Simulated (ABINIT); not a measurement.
# Te2W (P6_3/mmc): G0W0 in ABINIT against the bands in the screening

How does the gap of Te2W (P6_3/mmc) converge in the bands in the screening?

Method: PBEsol and many-body steps on it, plane waves, in ABINIT 10.8.3.

## 1. Set-up

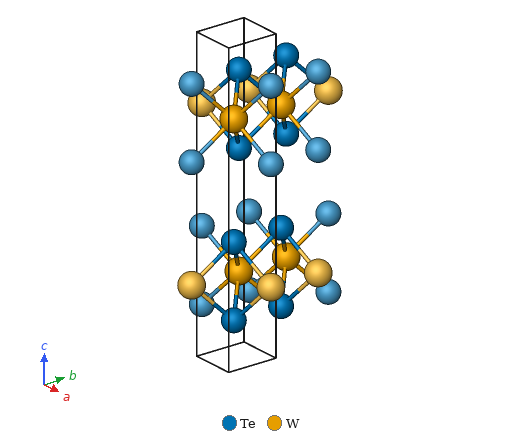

Start, viewed slightly off an axis; tellurium blue, tungsten orange. 1×2×1 cells are drawn. Some periodic images of atoms are drawn too.

The cell and positions are those that the Materials Project relaxed with its own functionals (PBE, PBE+U or r2SCAN), kept fixed. Spin-orbit coupling is left out unless a step names it.

## 2. Screening, 3×3×1 mesh, 54 bands, screening to 106.1 eV

This step: ABINIT 10.8.3; RPA screening on PBEsol, plane waves, norm-conserving pseudopotentials.

The RPA dielectric matrix is built and inverted for each q.

File run.abi:

```
acell 3*1.0 Angstrom
rprim 
  3.561546647824 -0.000000000006 0.000000000000
  -1.780773323907 3.084389873782 0.000000000000
  0.000000000000 0.000000000000 14.847225700000
ntypat 2
znucl 52 74
natom 6
typat 1 1 1 1 2 2
xred 
  0.333333333333 0.666666666667 0.870815100000
  0.666666666667 0.333333333333 0.129184900000
  0.666666666667 0.333333333333 0.370815100000
  0.333333333333 0.666666666667 0.629184900000
  0.333333333333 0.666666666667 0.250000000000
  0.666666666667 0.333333333333 0.750000000000
pp_dirpath "pseudos"
pseudos "Te.upf, W.upf"
ecut 34
ngkpt 3 3 1
nshiftk 1
shiftk 0 0 0
kptopt 1
chksymbreak 0
istwfk *1
occopt 1
irdwfk 1
optdriver 3
nband 54
ecuteps 3.9
inclvkb 2
awtr 1
symchi 1
indata_prefix "in"
outdata_prefix "out"
tmpdata_prefix "tmp"
```

Command:

```bash
$ OMP_NUM_THREADS=1 mpirun -n 4 abinit run.abi > log
```

What it wrote:

```text
.Version 10.8.3 of ABINIT. v10.8.2 released Aug 2026.

 Symmetries : space group P6_3/m m c (#194); Bravais hP (primitive hexag.)
[... echo of the input left out ...]
== DATASET  1 ==================================================================
-   mpi_nproc: 4, omp_nthreads: 1 (-1 if OMP is not activated)

--- !DatasetInfo
iteration_state: {dtset: 1, }
dimensions: {natom: 6, nkpt: 3, mband: 54, nsppol: 1, nspinor: 1, nspden: 1, mpw: 10443, }
cutoff_energies: {ecut:  34.0, pawecutdg:  -1.0, }
electrons: {nelect:   9.20000000E+01, charge:   0.00000000E+00, occopt:   1.00000000E+00, tsmear:   1.00000000E-02, }

 SCREENING: Calculation of the susceptibility and dielectric matrices

 Based on a program developped by R.W. Godby, V. Olevano, G. Onida, and L. Reining.
 Incorporated in ABINIT by V. Olevano, G.-M. Rignanese, and M. Torrent.
.Using double precision arithmetic ; gwpc =  8

[... cell and pseudopotentials left out ...]
--------------------------------------------------------------------------------

 ==== K-mesh for the wavefunctions ====
 Number of points in the irreducible wedge :     3
[... list of points left out ...]
 Together with 24 symmetry operations and time-reversal symmetry
 yields     9 points in the full Brillouin Zone.

 ==== Q-mesh for the screening function ====
 Number of points in the irreducible wedge :     3
[... list of points left out ...]
 Together with 24 symmetry operations and time-reversal symmetry
 yields     9 points in the full Brillouin Zone.

 setmesh: FFT mesh size selected  =    24x   24x  100
          total number of points  =        57600

 vcoul_init : cutoff-mode = AUXILIARY_FUNCTION
 q-points for optical limit:   1
     1)      0.000010    0.000020    0.000030

- screening: taking advantage of time-reversal symmetry
- Maximum band index for partially occupied states nbvw = 46
- Remaining bands to be divided among processors   nbcw = 8
- Number of bands treated by each node ~2

 Number of electrons calculated from density =   92.0000; Expected =   92.0000
 average of density, n =  0.083587
 r_s =    1.4188
 omega_plasma =   27.8885 [eV]

 calculating chi0 at frequencies [eV] :
  1    0.000000E+00    0.000000E+00
  2    0.000000E+00    2.788846E+01

--------------------------------------------------------------------------------
  q-point number  1        q = ( 0.000000, 0.000000, 0.000000) [r.l.u.]
--------------------------------------------------------------------------------
[... chi0 elements left out ...]
 For q-point:  0.000010 0.000020 0.000030
  dielectric constant =  24.6765
  dielectric constant without local fields =  29.5641

  Average fulfillment of the sum rule on Im[epsilon] for q-point    1 :     18.47  [%]
[... wings left out ...]
  q-point number  2        q = ( 0.333333, 0.000000, 0.000000) [r.l.u.]
--------------------------------------------------------------------------------
[... chi0 elements left out ...]
  Average fulfillment of the sum rule on Im[epsilon] for q-point    2 :     13.48  [%]

 [... 1 further q-points ...]
```

Elapsed: 6.6 s, on 4 MPI ranks of AMD EPYC 9R45, shared host; peak memory 1 GiB; 26 s of CPU time.

This step gave:

```yaml
eps_infinity_with_local_fields_on_this_mesh_along_the_program_s_q_direction: 24.68
the_same_without_local_fields: 29.56
plasma_frequency: 27.89 eV
plane_waves_in_the_screening_matrix: 367
```

Local fields lower ε∞ by 17 %. On a Γ-centred mesh this coarse the value itself is usually too large, while a short band sum pulls it down.

## 3. 54 bands

This step: G0W0 on PBEsol, plane waves, norm-conserving pseudopotentials.

run.abi, as its differences from that of step 2:

```diff
@@ -27,8 +27,17 @@
 irdwfk 1
-optdriver 3
-nband 54
+optdriver 4
+nband 139
+gwcalctyp 0
+ecutsigx 34
+symsigma 1
+nkptgw 2
+kptgw 
+  0.3333333333 0.3333333333 0.0000000000
+  0.0000000000 0.0000000000 0.0000000000
+bdgw 
+  45 48
+  45 48
 ecuteps 3.9
-inclvkb 2
-awtr 1
-symchi 1
+irdscr 1
+ppmodel 1
 indata_prefix "in"
```

What it wrote:

```text
.Version 10.8.3 of ABINIT. v10.8.2 released Aug 2026.

 Symmetries : space group P6_3/m m c (#194); Bravais hP (primitive hexag.)
[... echo of the input left out ...]
== DATASET  1 ==================================================================
-   mpi_nproc: 4, omp_nthreads: 1 (-1 if OMP is not activated)

--- !DatasetInfo
iteration_state: {dtset: 1, }
dimensions: {natom: 6, nkpt: 3, mband: 139, nsppol: 1, nspinor: 1, nspden: 1, mpw: 10443, }
cutoff_energies: {ecut:  34.0, pawecutdg:  -1.0, }
electrons: {nelect:   9.20000000E+01, charge:   0.00000000E+00, occopt:   1.00000000E+00, tsmear:   1.00000000E-02, }

 SIGMA: Calculation of the GW corrections

 Based on a program developped by R.W. Godby, V. Olevano, G. Onida, and L. Reining.
 Incorporated in ABINIT by V. Olevano, G.-M. Rignanese, and M. Torrent.
.Using double precision arithmetic ; gwpc =  8

[... cell and pseudopotentials left out ...]
--------------------------------------------------------------------------------

 ==== K-mesh for the wavefunctions ====
 Number of points in the irreducible wedge :     3
[... list of points left out ...]
 Together with 24 symmetry operations and time-reversal symmetry
 yields     9 points in the full Brillouin Zone.

 ==== Q-mesh for screening function ====
 Number of points in the irreducible wedge :     3
[... list of points left out ...]
 Together with 24 symmetry operations and time-reversal symmetry
 yields     9 points in the full Brillouin Zone.

 vcoul_init : cutoff-mode = AUXILIARY_FUNCTION
 q-points for optical limit:   1
     1)      0.000010    0.000020    0.000030
 setmesh: FFT mesh size selected  =    32x   32x  150
          total number of points  =       153600

 Number of electrons calculated from density =   92.0000; Expected =   92.0000
 average of density, n =  0.083587
 r_s =    1.4188
 omega_plasma =   27.8885 [eV]

 === KS Band Gaps ===
  >>>> For spin  1
   Minimum direct gap =   0.9399 [eV], located at k-point      :   0.3333  0.3333  0.0000
   Fundamental gap    =   0.9399 [eV], Top of valence bands at :   0.3333  0.3333  0.0000
                                       Bottom of conduction at :   0.3333  0.3333  0.0000
 SIGMA fundamental parameters:
 PLASMON POLE MODEL  1
 number of plane-waves for SigmaX                10399
 number of plane-waves for SigmaC and W            367
 number of plane-waves for wavefunctions         10399
 number of bands                                   139
 number of independent spin polarizations            1
 number of spinorial components                      1
 number of k-points in IBZ                           3
 number of q-points in IBZ                           3
 number of symmetry operations                      24
 number of k-points in BZ                            9
 number of q-points in BZ                            9
 number of frequencies for dSigma/dE                 9
 frequency step for dSigma/dE [eV]                0.25
 number of omega for Sigma on real axis              0
 max omega for Sigma on real axis  [eV]           0.00
 zcut for avoiding poles [eV]                     0.10

 EPSILON^-1 parameters (SCR file):
 dimension of the eps^-1 matrix on file            367
 dimension of the eps^-1 matrix used               367
 number of plane-waves for wavefunctions         10399
 number of bands                                    54
 number of q-points in IBZ                           3
 number of frequencies                               2
 number of real frequencies                          1
 number of imag frequencies                          1

 matrix elements of self-energy operator (all in [eV])

 Perturbative Calculation

--- !SelfEnergy_ee
iteration_state: {dtset: 1, }
kpoint     : [   0.333,    0.333,    0.000, ]
spin       : 1
KS_gap     :    0.940
QP_gap     :    1.611
Delta_QP_KS:    0.671
data: !SigmaeeData |
     Band     E0 <VxcDFT>   SigX SigC(E0)      Z dSigC/dE  Sig(E)    E-E0       E
       45   7.170 -14.377 -15.387   1.818   0.724  -0.381 -13.792   0.585   7.755
       46   7.325 -14.879 -15.850   1.788   0.723  -0.383 -14.288   0.591   7.916
       47   8.264 -15.555 -10.612  -3.165   0.710  -0.408 -14.292   1.263   9.527
       48   8.264 -15.555 -10.612  -3.165   0.710  -0.408 -14.292   1.263   9.527

--- !SelfEnergy_ee
iteration_state: {dtset: 1, }
kpoint     : [   0.000,    0.000,    0.000, ]
spin       : 1
KS_gap     :    3.025
QP_gap     :    3.042
Delta_QP_KS:    0.017
data: !SigmaeeData |
     Band     E0 <VxcDFT>   SigX SigC(E0)      Z dSigC/dE  Sig(E)    E-E0       E
       45   6.480 -13.801 -14.633   1.684   0.721  -0.387 -13.186   0.615   7.094
       46   7.256 -15.013 -15.555   1.407   0.728  -0.375 -14.384   0.629   7.885
       47  10.281 -13.981 -10.385  -2.744   0.758  -0.320 -13.335   0.646  10.926
       48  10.281 -13.981 -10.385  -2.744   0.758  -0.320 -13.335   0.646  10.926

== END DATASET(S) ==============================================================
================================================================================

 -outvars: echo values of variables after computation  --------
           etotal      0.0000000000E+00
            nband         139
             nkpt           3
          spgroup         194
 [... the other variables as echoed above ...]

 Calculation completed.
```

The job ended after 9.4 s (4 MPI ranks; peak memory 1.1 GiB).

This step gave:

| Quantity | Value |
| --- | --- |
| G0W0 gap on the points computed | 1.611 eV |
| starting gap on the mesh | 0.9399 eV |
| k of the valence top | 0.3333, 0.3333, 0 |
| k of the conduction bottom | 0.3333, 0.3333, 0 |
| Z at the valence top | 0.723 |
| Z at the conduction bottom | 0.71 |
| least direct G0W0 gap on the computed points | 1.611 eV |

## 4. Screening, 3×3×1 mesh, 67 bands, screening to 106.1 eV

This step: RPA screening on PBEsol, plane waves, norm-conserving pseudopotentials.

run.abi, as its differences from that of step 3:

```diff
@@ -27,17 +27,8 @@
 irdwfk 1
-optdriver 4
-nband 139
-gwcalctyp 0
-ecutsigx 34
-symsigma 1
-nkptgw 2
-kptgw 
-  0.3333333333 0.3333333333 0.0000000000
-  0.0000000000 0.0000000000 0.0000000000
-bdgw 
-  45 48
-  45 48
+optdriver 3
+nband 67
 ecuteps 3.9
-irdscr 1
-ppmodel 1
+inclvkb 2
+awtr 1
+symchi 1
 indata_prefix "in"
```

What it wrote:

```text
.Version 10.8.3 of ABINIT. v10.8.2 released Aug 2026.

 Symmetries : space group P6_3/m m c (#194); Bravais hP (primitive hexag.)
[... echo of the input left out ...]
== DATASET  1 ==================================================================
-   mpi_nproc: 4, omp_nthreads: 1 (-1 if OMP is not activated)

--- !DatasetInfo
iteration_state: {dtset: 1, }
dimensions: {natom: 6, nkpt: 3, mband: 67, nsppol: 1, nspinor: 1, nspden: 1, mpw: 10443, }
cutoff_energies: {ecut:  34.0, pawecutdg:  -1.0, }
electrons: {nelect:   9.20000000E+01, charge:   0.00000000E+00, occopt:   1.00000000E+00, tsmear:   1.00000000E-02, }

 SCREENING: Calculation of the susceptibility and dielectric matrices

 Based on a program developped by R.W. Godby, V. Olevano, G. Onida, and L. Reining.
 Incorporated in ABINIT by V. Olevano, G.-M. Rignanese, and M. Torrent.
.Using double precision arithmetic ; gwpc =  8

[... cell and pseudopotentials left out ...]
--------------------------------------------------------------------------------

 ==== K-mesh for the wavefunctions ====
 Number of points in the irreducible wedge :     3
[... list of points left out ...]
 Together with 24 symmetry operations and time-reversal symmetry
 yields     9 points in the full Brillouin Zone.

 ==== Q-mesh for the screening function ====
 Number of points in the irreducible wedge :     3
[... list of points left out ...]
 Together with 24 symmetry operations and time-reversal symmetry
 yields     9 points in the full Brillouin Zone.

 setmesh: FFT mesh size selected  =    24x   24x  100
          total number of points  =        57600

 vcoul_init : cutoff-mode = AUXILIARY_FUNCTION
 q-points for optical limit:   1
     1)      0.000010    0.000020    0.000030

- screening: taking advantage of time-reversal symmetry
- Maximum band index for partially occupied states nbvw = 46
- Remaining bands to be divided among processors   nbcw = 21
- Number of bands treated by each node ~5

 Number of electrons calculated from density =   92.0000; Expected =   92.0000
 average of density, n =  0.083587
 r_s =    1.4188
 omega_plasma =   27.8885 [eV]

 calculating chi0 at frequencies [eV] :
  1    0.000000E+00    0.000000E+00
  2    0.000000E+00    2.788846E+01

--------------------------------------------------------------------------------
  q-point number  1        q = ( 0.000000, 0.000000, 0.000000) [r.l.u.]
--------------------------------------------------------------------------------
[... chi0 elements left out ...]
 For q-point:  0.000010 0.000020 0.000030
  dielectric constant =  27.0749
  dielectric constant without local fields =  31.7429

  Average fulfillment of the sum rule on Im[epsilon] for q-point    1 :     35.74  [%]
[... wings left out ...]
  q-point number  2        q = ( 0.333333, 0.000000, 0.000000) [r.l.u.]
--------------------------------------------------------------------------------
[... chi0 elements left out ...]
  Average fulfillment of the sum rule on Im[epsilon] for q-point    2 :     25.54  [%]

 [... 1 further q-points ...]
```

Wall time 11 s (4 MPI ranks); peak memory 1.3 GiB; 43 s of CPU time.

This step gave:

```yaml
eps_infinity_with_local_fields_on_this_mesh_along_the_program_s_q_direction: 27.07
the_same_without_local_fields: 31.74
plasma_frequency: 27.89 eV
plane_waves_in_the_screening_matrix: 367
```

## 5. 67 bands

The self-energy is evaluated for the states that the input lists, and the levels follow from it, in one-shot runs by the linearised quasiparticle equation.

This step: G0W0 on PBEsol, plane waves, norm-conserving pseudopotentials.

run.abi, as its differences from that of step 4:

```diff
@@ -27,8 +27,17 @@
 irdwfk 1
-optdriver 3
-nband 67
+optdriver 4
+nband 139
+gwcalctyp 0
+ecutsigx 34
+symsigma 1
+nkptgw 2
+kptgw 
+  0.3333333333 0.3333333333 0.0000000000
+  0.0000000000 0.0000000000 0.0000000000
+bdgw 
+  45 48
+  45 48
 ecuteps 3.9
-inclvkb 2
-awtr 1
-symchi 1
+irdscr 1
+ppmodel 1
 indata_prefix "in"
```

What it wrote:

```text
.Version 10.8.3 of ABINIT. v10.8.2 released Aug 2026.

 Symmetries : space group P6_3/m m c (#194); Bravais hP (primitive hexag.)
[... echo of the input left out ...]
== DATASET  1 ==================================================================
-   mpi_nproc: 4, omp_nthreads: 1 (-1 if OMP is not activated)

--- !DatasetInfo
iteration_state: {dtset: 1, }
dimensions: {natom: 6, nkpt: 3, mband: 139, nsppol: 1, nspinor: 1, nspden: 1, mpw: 10443, }
cutoff_energies: {ecut:  34.0, pawecutdg:  -1.0, }
electrons: {nelect:   9.20000000E+01, charge:   0.00000000E+00, occopt:   1.00000000E+00, tsmear:   1.00000000E-02, }

 SIGMA: Calculation of the GW corrections

 Based on a program developped by R.W. Godby, V. Olevano, G. Onida, and L. Reining.
 Incorporated in ABINIT by V. Olevano, G.-M. Rignanese, and M. Torrent.
.Using double precision arithmetic ; gwpc =  8

[... cell and pseudopotentials left out ...]
--------------------------------------------------------------------------------

 ==== K-mesh for the wavefunctions ====
 Number of points in the irreducible wedge :     3
[... list of points left out ...]
 Together with 24 symmetry operations and time-reversal symmetry
 yields     9 points in the full Brillouin Zone.

 ==== Q-mesh for screening function ====
 Number of points in the irreducible wedge :     3
[... list of points left out ...]
 Together with 24 symmetry operations and time-reversal symmetry
 yields     9 points in the full Brillouin Zone.

 vcoul_init : cutoff-mode = AUXILIARY_FUNCTION
 q-points for optical limit:   1
     1)      0.000010    0.000020    0.000030
 setmesh: FFT mesh size selected  =    32x   32x  150
          total number of points  =       153600

 Number of electrons calculated from density =   92.0000; Expected =   92.0000
[...]
number of omega for Sigma on real axis              0
 max omega for Sigma on real axis  [eV]           0.00
 zcut for avoiding poles [eV]                     0.10

 EPSILON^-1 parameters (SCR file):
 dimension of the eps^-1 matrix on file            367
 dimension of the eps^-1 matrix used               367
 number of plane-waves for wavefunctions         10399
 number of bands                                    67
 number of q-points in IBZ                           3
 number of frequencies                               2
 number of real frequencies                          1
 number of imag frequencies                          1

 matrix elements of self-energy operator (all in [eV])

 Perturbative Calculation

--- !SelfEnergy_ee
iteration_state: {dtset: 1, }
kpoint     : [   0.333,    0.333,    0.000, ]
spin       : 1
KS_gap     :    0.940
QP_gap     :    1.544
Delta_QP_KS:    0.604
data: !SigmaeeData |
     Band     E0 <VxcDFT>   SigX SigC(E0)      Z dSigC/dE  Sig(E)    E-E0       E
       45   7.170 -14.377 -15.387   1.689   0.754  -0.325 -13.865   0.512   7.682
       46   7.325 -14.879 -15.850   1.677   0.753  -0.328 -14.347   0.532   7.857
       47   8.264 -15.555 -10.612  -3.415   0.744  -0.345 -14.418   1.137   9.401
[...]
--- !SelfEnergy_ee
iteration_state: {dtset: 1, }
kpoint     : [   0.000,    0.000,    0.000, ]
spin       : 1
KS_gap     :    3.025
QP_gap     :    2.940
Delta_QP_KS:   -0.084
data: !SigmaeeData |
     Band     E0 <VxcDFT>   SigX SigC(E0)      Z dSigC/dE  Sig(E)    E-E0       E
[...]
47  10.281 -13.981 -10.385  -2.959   0.781  -0.280 -13.483   0.498  10.779
       48  10.281 -13.981 -10.385  -2.959   0.781  -0.280 -13.483   0.498  10.779

== END DATASET(S) ==============================================================
================================================================================

 -outvars: echo values of variables after computation  --------
           etotal      0.0000000000E+00
            nband         139
             nkpt           3
          spgroup         194
 [... the other variables as echoed above ...]

 Calculation completed.
```

Wall time 9.6 s (4 MPI ranks); peak memory 1.1 GiB; 38 s of CPU time.

Numbers from this step:

```yaml
g0w0_gap_on_the_points_computed: 1.544 eV
starting_gap_on_the_mesh: 0.9399 eV
k_of_the_valence_top: 0.3333, 0.3333, 0
k_of_the_conduction_bottom: 0.3333, 0.3333, 0
z_at_the_valence_top: 0.753
z_at_the_conduction_bottom: 0.744
least_direct_g0w0_gap_on_the_computed_points: 1.544 eV
```

The gap on the mesh goes from 0.94 eV to 1.54 eV, a correction of +0.60 eV.

(Continued in part 2 of 2.)

[Paths, hosts, dates, memory and timing lines, banners, echoed tables and standing remarks are left out of the program output.]

[Logs are printed without paths, hosts, clocks, repeated set-up lines and the standing remarks that a program may print on its own settings, such as how far it seeks lower states.]

[Runs of the session that timed out or met a known fault of the program may be left out.]

[Hosts, paths, dates, database ids (printed as entryN), source tags and the programs' standing remarks are cut or masked in the printed files.]

[G0W0 gaps are taken among the corrected bands and points alone; a level outside them can change the order at an edge.]

[Where the unnamed code stands beside ABINIT at settings called matched, ABINIT's density can come from a denser mesh and the files from another edition; pairs whose starting gaps differed by over 0.03 eV were left out, so agreement reads better than it is.]
